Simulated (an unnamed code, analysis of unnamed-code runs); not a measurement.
# SiC (P6_3mc): V_C (C site 1), q = −1

Aim: the structure, spin and electronic states of V_C (C site 1) in SiC (P6_3mc) with charge −1. The model is a cell of 256 host atoms with 1 C taken out.

Program: the unnamed code. Level of theory: plane-wave PAW DFT, PBE; relaxation and single points of a defect supercell at fixed charge in a uniform background. Results are calculated unless marked as measured.

### 1. The starting structure

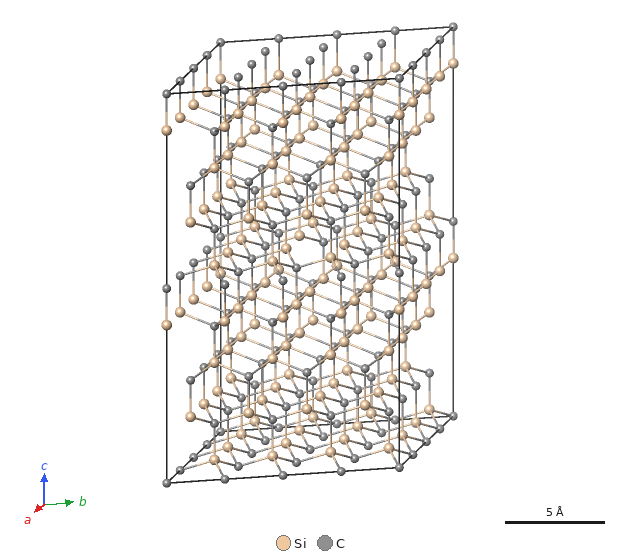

Start, viewed slightly off an axis; silicon light orange, carbon grey. Bonds to atoms that aren't drawn are left out. Some periodic images of atoms are drawn too.

The cell holds 255 atoms: 128 Si and 127 C. Its edges and angles: a = 12.377 Å, b = 12.377 Å, c = 20.258 Å, α = 90.0°, β = 90.0°, γ = 120.0°. It derives from SiC (space group P6_3mc). Nearest the centre at fractional (0.667, 0.583, 0.469): Si227 at 1.89 Å, Si243 at 1.89 Å, Si164 at 1.89 Å, Si163 at 1.90 Å, C236 at 3.09 Å, C252 at 3.09 Å, C172 at 3.09 Å, C231 at 3.09 Å. The cell carries charge −1.

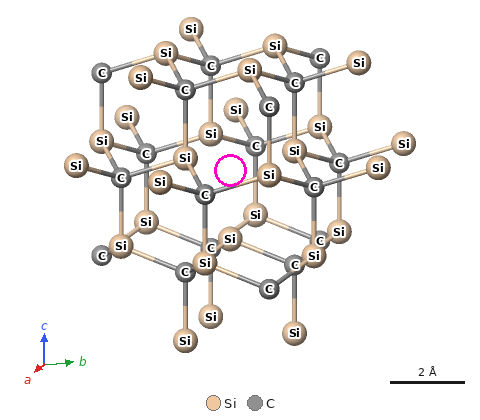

The atoms within 5 Å of the centre. A ring marks the centre wherever it is empty.

Known beforehand: the electronic dielectric constant, (7.02, 7.02, 7.32), and the static one, (10.34, 10.34, 11.03), computed on the host (DFPT, PBE).

The cell's shortest repeat is 12.4 Å.

The total moment is held at 1 μB.

### 2. Relaxation, PBE

Each atom starts 0.05 Å or so off its site in a random direction: a symmetric start keeps its symmetry, and would miss off-centre moves and Jahn–Teller distortions. Forces are taken at the zone centre alone. The cell holds 1 electron more than the neutral one, with a uniform background that keeps it neutral on the whole. The electron count is odd, so at least one spin is unpaired; this run locks the moment at 1 μB.

Contents of qm1_M1.relax_smeared/input.yaml:

```yaml
crystal:
  lattice:
    - [12.3765506, 1.2e-07, 0.0]
    - [-6.1882754, 10.71840718, 0.0]
    - [0.0, 0.0, 20.25839742]
  atoms:
    - { symbol: Si, position: [0.0, 0.0, 0.24992429] }
    - { symbol: Si, position: [0.08333333, 0.16666667, 0.1249519] }
[... 1 atom line left out ...]
    - { symbol: Si, position: [0.0, 0.0, 0.49992429] }
[... 31 atom lines left out ...]
    - { symbol: Si, position: [0.0, 0.5, 0.49992429] }
[... 15 atom lines left out ...]
    - { symbol: Si, position: [0.0, 0.75, 0.49992429] }
[... 1 atom line left out ...]
    - { symbol: C, position: [0.0, 0.75, 0.34365169] }
[... 6 atom lines left out ...]
    - { symbol: C, position: [0.0, 0.75, 0.59365169] }
[... 21 atom lines left out ...]
    - { symbol: Si, position: [0.41666667, 0.33333333, 0.3749519] }
    - { symbol: Si, position: [0.25, 0.25, 0.49992429] }
[... 3 atom lines left out ...]
    - { symbol: C, position: [0.41666667, 0.33333333, 0.46897211] }
[... 1 atom line left out ...]
    - { symbol: Si, position: [0.33333333, 0.41666667, 0.6249519] }
[... 8 atom lines left out ...]
    - { symbol: Si, position: [0.41666667, 0.58333333, 0.3749519] }
    - { symbol: Si, position: [0.25, 0.5, 0.49992429] }
[... 3 atom lines left out ...]
    - { symbol: C, position: [0.41666667, 0.58333333, 0.46897211] }
[... 42 atom lines left out ...]
    - { symbol: Si, position: [0.66666667, 0.33333333, 0.3749519] }
    - { symbol: Si, position: [0.5, 0.25, 0.49992429] }
[... 1 atom line left out ...]
    - { symbol: C, position: [0.5, 0.25, 0.34365169] }
[... 1 atom line left out ...]
    - { symbol: C, position: [0.66666667, 0.33333333, 0.46897211] }
[... 1 atom line left out ...]
    - { symbol: Si, position: [0.58333333, 0.41666667, 0.6249519] }
[... 2 atom lines left out ...]
    - { symbol: C, position: [0.5, 0.25, 0.59365169] }
[... 5 atom lines left out ...]
    - { symbol: Si, position: [0.66666667, 0.58333333, 0.3749519] }
    - { symbol: Si, position: [0.5, 0.5, 0.49992429] }
[... 1 atom line left out ...]
    - { symbol: C, position: [0.5, 0.5, 0.34365169] }
[... 2 atom lines left out ...]
    - { symbol: Si, position: [0.58333333, 0.66666667, 0.6249519] }
[... 2 atom lines left out ...]
    - { symbol: C, position: [0.5, 0.5, 0.59365169] }
[... 5 atom lines left out ...]
    - { symbol: Si, position: [0.66666667, 0.83333333, 0.3749519] }
    - { symbol: Si, position: [0.5, 0.75, 0.49992429] }
[... 1 atom line left out ...]
    - { symbol: C, position: [0.5, 0.75, 0.34365169] }
[... 1 atom line left out ...]
    - { symbol: C, position: [0.66666667, 0.83333333, 0.46897211] }
[... 4 atom lines left out ...]
    - { symbol: C, position: [0.5, 0.75, 0.59365169] }
[... 6 atom lines left out ...]
    - { symbol: Si, position: [0.75, 0.0, 0.49992429] }
[... 15 atom lines left out ...]
    - { symbol: Si, position: [0.75, 0.25, 0.49992429] }
[... 5 atom lines left out ...]
    - { symbol: Si, position: [0.83333333, 0.41666667, 0.6249519] }
[... 6 atom lines left out ...]
    - { symbol: Si, position: [0.75, 0.5, 0.24992429] }
[... 1 atom line left out ...]
    - { symbol: Si, position: [0.91666667, 0.58333333, 0.3749519] }
    - { symbol: Si, position: [0.75, 0.5, 0.49992429] }
[... 1 atom line left out ...]
    - { symbol: C, position: [0.75, 0.5, 0.34365169] }
[... 1 atom line left out ...]
    - { symbol: C, position: [0.91666667, 0.58333333, 0.46897211] }
[... 1 atom line left out ...]
    - { symbol: Si, position: [0.83333333, 0.66666667, 0.6249519] }
[... 2 atom lines left out ...]
    - { symbol: C, position: [0.75, 0.5, 0.59365169] }
[... 3 atom lines left out ...]
    - { symbol: Si, position: [0.75, 0.75, 0.24992429] }
[... 1 atom line left out ...]
    - { symbol: Si, position: [0.91666667, 0.83333333, 0.3749519] }
    - { symbol: Si, position: [0.75, 0.75, 0.49992429] }
[... 1 atom line left out ...]
    - { symbol: C, position: [0.75, 0.75, 0.34365169] }
[... 1 atom line left out ...]
    - { symbol: C, position: [0.91666667, 0.83333333, 0.46897211] }
[... 1 atom line left out ...]
    - { symbol: Si, position: [0.83333333, 0.91666667, 0.6249519] }
[... 2 atom lines left out ...]
    - { symbol: C, position: [0.75, 0.75, 0.59365169] }
[... 2 atom lines left out ...]
    - { symbol: C, position: [0.91666667, 0.83333333, 0.96897211] }
  host:
    repeats: [4, 4, 2]
    atoms:
      - { symbol: Si, position: [0.0, 0.0, 0.49984858] }
      - { symbol: Si, position: [0.33333333, 0.66666667, 0.24990381] }
      # ... 6 more atoms of the perfect host
total_charge: -1
basis:
  ecutwfc: 420
  xc_grid: 2
hamiltonian:
  xc: pbe
kpoints:
  mp_grid: { grid: [1, 1, 1] }
magnetization:
  spin_polarized: true
  initial_magnetization: 1
  spin_locking: { lock_magnetization: hard }
scf:
  occupations: { method: fermi_dirac, width: 0.01 }
  max_iter: 100
output:
  forces: true
  charged_corrections:
    epsilon: [7.02, 7.02, 7.32]
    static_epsilon: [10.34, 10.34, 11.03]
    defect_position: [0.666667, 0.583333, 0.468972]
relax:
  f_tol: 0.01
  max_steps: 80
  random_displacement: { amplitude: 0.05, seed: 8811 }
checkpoint:
  write: "../qm1_M1.relax_smeared.run"
  compress: false
  write_wavefunctions: true
  write_every: 100000
```

Launch:

```bash
> dft run input.yaml --threads 12 --pin off --max-ram 56524MiB --backend cuda --events-out ev --progress --plain --runs-dir out
```

Numbers of over 12 decimals in the logs are rounded to 6 here.

Log:

```text
[... repeated set-up lines and file paths are left out, and long positions are rounded to six places ...]
Engine: dft, aarch64-unknown-linux-gnu
[...]
Pseudopotential: Si, paw, valence charge 4, recommended cutoff 420 eV (normal), Si.paw
Pseudopotential: C, paw, valence charge 4, recommended cutoff 420 eV (normal), C.paw
Functional definition: PBE
[...]
Crystal: 255 atoms, lattice volume = 2687.416 Å³
Basis set: ecut = 420 eV, 52633 PW (Γ), exchange–correlation on 180×180×288 points (8 copies of the dense FFT grid, shifted against one another)
Bands: 766, of which v1, the nominal top of the filled ones, is band 511 counted from 1 (510 counted from 0)
[...]
k-points: 1
[...]
Functional: x = pbe(κ = 0.804, μ = 0.219515), c = pbe(β = 0.066725)
[...]
spin=Collinear: Resta preconditioning applied to the charge; magnetization (m = ρ↑ − ρ↓) channel mixes plain (no charge-response kernel on spin).
[...]
SCF 1 converged in 20 iterations: F = -113274.046157 eV  dr2 = 1.48e-7
[...]
relax step   1: F+E_penalty+E_count = -113274.04615664 eV  Δ(F+E_penalty+E_count) = +0.000e0 eV  max|allowed force component| = 2.364e0 eV/Å  Δτ_max = 0.0000 Å  (20 SCF iters, dr2 threshold 2.50e-6 eV [...]
[... the SCF cycles and remarks between the steps are left out from here to the last step ...]
relax step   9: F+E_penalty+E_count = -113282.04805979 eV  Δ(F+E_penalty+E_count) = -3.749e-3 eV  max|allowed force component| = 2.247e-2 eV/Å  Δτ_max = 0.0420 Å  (8 SCF iters, accepted)
relax step  10: F+E_penalty+E_count = -113282.04889336 eV  Δ(F+E_penalty+E_count) = -8.336e-4 eV  max|allowed force component| = 2.352e-2 eV/Å  Δτ_max = 0.0250 Å  (7 SCF iters, accepted)
[...]
relax step  13: F+E_penalty+E_count = -113282.04928202 eV  Δ(F+E_penalty+E_count) = -1.683e-4 eV  max|allowed force component| = 4.628e-3 eV/Å  Δτ_max = 0.0032 Å  (6 SCF iters, accepted)
[...]
```

It took 33 s on 1 × NVIDIA GB200 with 12 threads of Arm Neoverse V2, shared host; peak memory 3.6 GiB.

The steps of the relaxation:

```
step  energy less that of the first step (eV)  largest force component (eV/Å)
   1                                   0.0000                          2.3638
   5                                  -7.9846                          0.2195
   9                                  -8.0019                          0.0225
  13                                  -8.0031                          0.0046
```

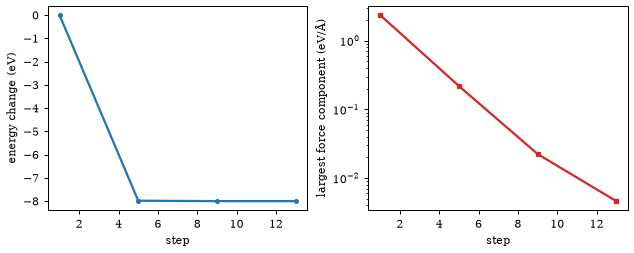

Energy and largest force along the relaxation.

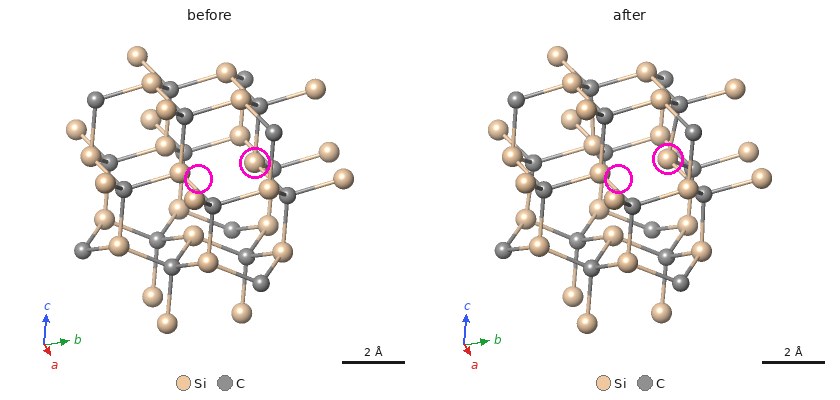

Before and after: the atoms that start within 5 Å of the centre. Si243, which moves most, is ringed if it is among them. A ring with no atom in it marks the empty centre.

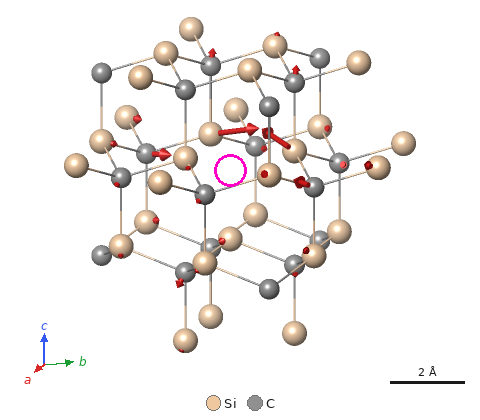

Displacements in the relaxation from the typed sites near the centre, exaggerated, the mean shift taken out; the longest in the cell stands for 0.27 Å. A ring marks the centre wherever it is empty.

The atoms that moved most (Å, from the sites as typed, ahead of the random displacement, the mean shift of all atoms taken out):

```
 atom      dx      dy      dz  length
Si243  -0.178  -0.198   0.058   0.272
Si164   0.081   0.252   0.059   0.271
  C88   0.054   0.122   0.010   0.133
 C247  -0.078  -0.107   0.010   0.133
 C229   0.033  -0.019  -0.044   0.058
  Si4  -0.029  -0.048   0.001   0.056
 Si84   0.026   0.049   0.001   0.056
 C172  -0.009   0.005   0.053   0.054
```

The largest force component ends at 0.0046 eV/Å, within the tolerance of 0.01 eV/Å. The energy fell by 8.00 eV, counted from the randomly displaced start.

Neighbours of the ideal centre at the end:

```csv
atom,distance (Å)
Si243,1.737
Si164,1.742
Si227,1.879
Si163,1.907
C247,2.960
C88,2.964
C236,3.104
C231,3.110
C152,3.111
C183,3.114
C104,3.117
C245,3.127
C166,3.128
C252,3.137
C172,3.140
C229,3.163
```

### 3. Levels and charges at this geometry

Defect states can disperse in a cell of this size, so the energy is taken again at a 2×2×2 shifted mesh, on the relaxed structure. This run also reports how far each state near the gap is spread, and the spin density at the nuclei.

The sampling is now a 2×2×2 shifted mesh.

Contents of qm1_M1.point/input.yaml:

```yaml
crystal:
  checkpoint: "../qm1_M1.relax_smeared.run"
  host: checkpoint
total_charge: -1
basis:
  ecutwfc: 420
  xc_grid: 2
hamiltonian:
  xc: pbe
kpoints:
  mp_grid: { grid: [2, 2, 2], shift: [0.5, 0.5, 0.5] }
magnetization:
  spin_polarized: true
  initial_magnetization: 1
  spin_locking: { lock_magnetization: hard }
scf:
  occupations: { method: fermi_dirac, width: 0.01 }
  max_iter: 100
output:
  forces: true
  eigenvalues: true
  charged_corrections:
    epsilon: [7.02, 7.02, 7.32]
    static_epsilon: [10.34, 10.34, 11.03]
    defect_position: [0.666667, 0.583333, 0.468972]
  eigenstates: { localisation: true }
  populations: true
  efg: {}
checkpoint:
  read: "../qm1_M1.relax_smeared.run"
  write: "../qm1_M1.point.run"
  compress: false
  write_wavefunctions: false
  write_every: 100000
```

Log:

```text
crystal.checkpoint: the structure is that of <dir>, a `relax` run, at its step 13: its result, under pbe at a charge of -1 e; 255 atoms read, 0 with a starting moment; crystal.structure_sha256 for thi [...]
[...]
Crystal: 255 atoms, lattice volume = 2687.416 Å³
Basis set: ecut = 420 eV, 52633 PW (Γ), exchange–correlation on 180×180×288 points (8 copies of the dense FFT grid, shifted against one another)
Bands: 766, of which v1, the nominal top of the filled ones, is band 511 counted from 1 (510 counted from 0)
[...]
SCF iter   2: F=—  HF=-113290.059227 eV  |F-HF|=—  |Δ(HF+E_count)|=   3.26e-2  Δρ=7.80e-4 (↑7.70e-4 ↓7.80e-4)  dr2=6.31e-2  dr2_m=7.44e-4  M=1.000 μB ∫|m|=1.116 μB  β_m=0.50  ethr=1.74e-5  ⟨swp⟩=2.8   [...]
[...]
SCF iter   4: F=—  HF=-113290.048548 eV  |F-HF|=—  |Δ(HF+E_count)|=   3.40e-3  Δρ=4.40e-5 (↑4.29e-5 ↓4.40e-5)  dr2=1.73e-4  dr2_m=5.05e-6  M=1.000 μB ∫|m|=1.115 μB  β_m=0.77  ethr=3.62e-7  ⟨swp⟩=2.0   [...]
SCF iter   5: F=—  HF=-113290.049749 eV  |F-HF|=—  |Δ(HF+E_count)|=   1.20e-3  Δρ=1.37e-5 (↑1.16e-5 ↓1.37e-5)  dr2=1.18e-5  dr2_m=1.23e-6  M=1.000 μB ∫|m|=1.115 μB  β_m=0.88  ethr=1.70e-8  ⟨swp⟩=2.0   [...]
[...]
SCF 1 converged in 9 iterations: F = -113290.049230 eV  dr2 = 2.55e-9
[...]
SCF converged after 9 iterations
[...]
spilling = 0.009784 (of n_electrons = 1021.000000)
[...]
```

Run time: 51 s. Hardware: 1 × NVIDIA GB200 with 12 threads; peak memory 10 GiB.

Under PBE at a 2×2×2 shifted mesh the largest force component on this structure is 0.25 eV/Å, so it isn't at rest in these settings.

From eigenstates.tsv, first k-point; energies on the run's zero. The participation number counts the atoms that a state is spread over, of 255; bands count from 0.

| spin | band | energy (eV) | occupation | participation | largest share on | share |
| --- | --- | --- | --- | --- | --- | --- |
| down | 504 | 8.947 | 1.00 | 158.5 | C159 | 0.02 |
| down | 505 | 8.970 | 1.00 | 162.0 | C111 | 0.01 |
| down | 506 | 8.999 | 1.00 | 173.8 | C8 | 0.01 |
| down | 507 | 9.087 | 1.00 | 179.7 | C8 | 0.01 |
| down | 508 | 9.126 | 1.00 | 143.1 | C8 | 0.02 |
| down | 509 | 10.850 | 1.00 | 13.7 | Si163 | 0.19 |
| down | 510 | 11.523 | 0.00 | 13.2 | Si227 | 0.22 |
| down | 511 | 11.778 | 0.00 | 14.1 | Si243 | 0.16 |
| down | 512 | 12.086 | 0.00 | 212.9 | Si11 | 0.01 |
| down | 513 | 12.110 | 0.00 | 199.6 | Si209 | 0.01 |
| down | 514 | 12.229 | 0.00 | 223.0 | Si11 | 0.01 |
| up | 505 | 8.968 | 1.00 | 161.8 | C111 | 0.01 |
| up | 506 | 8.998 | 1.00 | 173.8 | C8 | 0.01 |
| up | 507 | 9.084 | 1.00 | 177.9 | C8 | 0.01 |
| up | 508 | 9.123 | 1.00 | 145.2 | C8 | 0.02 |
| up | 509 | 10.732 | 1.00 | 14.3 | Si163 | 0.16 |
| up | 510 | 11.043 | 1.00 | 11.7 | Si227 | 0.22 |
| up | 511 | 11.652 | 0.00 | 13.7 | Si243 | 0.16 |
| up | 512 | 12.082 | 0.00 | 215.8 | Si11 | 0.01 |
| up | 513 | 12.101 | 0.00 | 204.8 | Si209 | 0.01 |
| up | 514 | 12.221 | 0.00 | 235.0 | Si11 | 0.01 |
| up | 515 | 12.236 | 0.00 | 127.0 | Si66 | 0.01 |

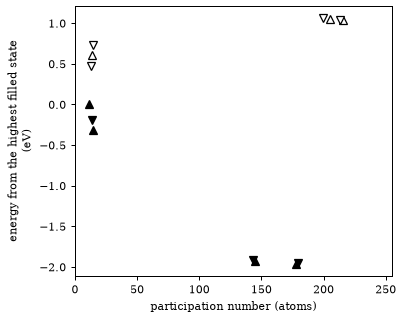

States next to the filling edge at the first k-point: energy against spread. Filled marks are occupied, open marks empty; triangles up and down are the spins.

Under PBE at the first k-point of a 2×2×2 shifted mesh, the highest filled state is spin up, spread over 12 of 255 atoms, and the lowest empty one, 0.48 eV above it, is spin down, spread over 13 of 255 atoms.

The largest moments in the atoms' spheres: Si227 0.08, Si163 0.04, C236 0.03, C104 0.02, C183 0.02, C166 0.01 μB.

Contact couplings A = (2/3) μ0 ge μB gN μN ρs / (2S h), for each element's most abundant magnetic isotope:

```
 atom  isotope  distance from the centre (Å)  contact spin density (e/Å³)  A (MHz)
Si227     29Si                          1.88                         2.54   -334.9
Si163     29Si                          1.91                         1.25   -164.0
 C236      13C                          3.10                        0.247     41.2
Si217     29Si                          4.77                        0.233    -30.7
 C183      13C                          3.11                        0.114     19.0
 C104      13C                          3.12                        0.113     18.8
Si211     29Si                          4.77                        0.119    -15.7
 Si36     29Si                          4.77                        0.119    -15.7
Si240     29Si                          4.79                        0.101    -13.2
Si161     29Si                          4.79                        0.100    -13.2
```

### 4. Outcome

```yaml
charge: −1
total_moment: 1.00 μB, locked in the input
energy_gained_in_the_first_finished_relaxation_of_this_state_as_set_up: 8.00 eV, from the randomly displaced start
largest_displacement_from_the_ideal_sites: 0.27 Å
atoms_nearest_to_the_centre: Si 1.74, Si 1.74, Si 1.88, Si 1.91, C 2.96, C 2.96 Å
correction_by_place_levels_image_charge_and_alignment_pbe: 0.16 eV
highest_filled_state_at_the_first_k_point: spin up, spread over 12 of 255 atoms
lowest_empty_state_at_the_first_k_point: 0.48 eV above it, spin down, spread over 13 of 255 atoms
```

**Reading.** At charge −1 the cell relaxes by 8.00 eV from its start (a figure that depends in part on that start) in its first finished relaxation; after the last one (PBE) atoms stand up to 0.27 Å from the ideal sites; at the first k-point the highest filled state is spread over 12 of 255 atoms and the lowest empty one lies 0.48 eV above it. place-levels (PBE) holds charge −1 at 1 μB, and puts (0/−1) at 2.08 eV above the valence top, with a gap of 2.23 eV. The energy fell by 8.003 eV from the randomly displaced start; against the sites as typed, Si243 ends farthest off, by 0.27 Å, once the mean shift is taken out. Against a neutral run at the same places, place-levels reads the difference in charge as narrow (1.32 Å where it is widest against the cell, wide from 1.86 Å); the carrier so read can be that of either run. Limits: PBE makes the gap too small and tends to spread out bound carriers; force components of up to 0.25 eV/Å remain in a run at the final settings.

[Logs are printed without paths, hosts, clocks, repeated set-up lines and the standing remarks that a program may print on its own settings, such as how far it seeks lower states.]

[Hosts, paths, dates, database ids (printed as entryN), source tags and the programs' standing remarks are cut or masked in the printed files.]

[A defect's name tells the site on which it was built; relaxed atoms can leave that site.]

[For some hosts the program warned that the k-mesh of the response run may be too coarse for force constants and the static dielectric constant; such warnings are not shown here.]
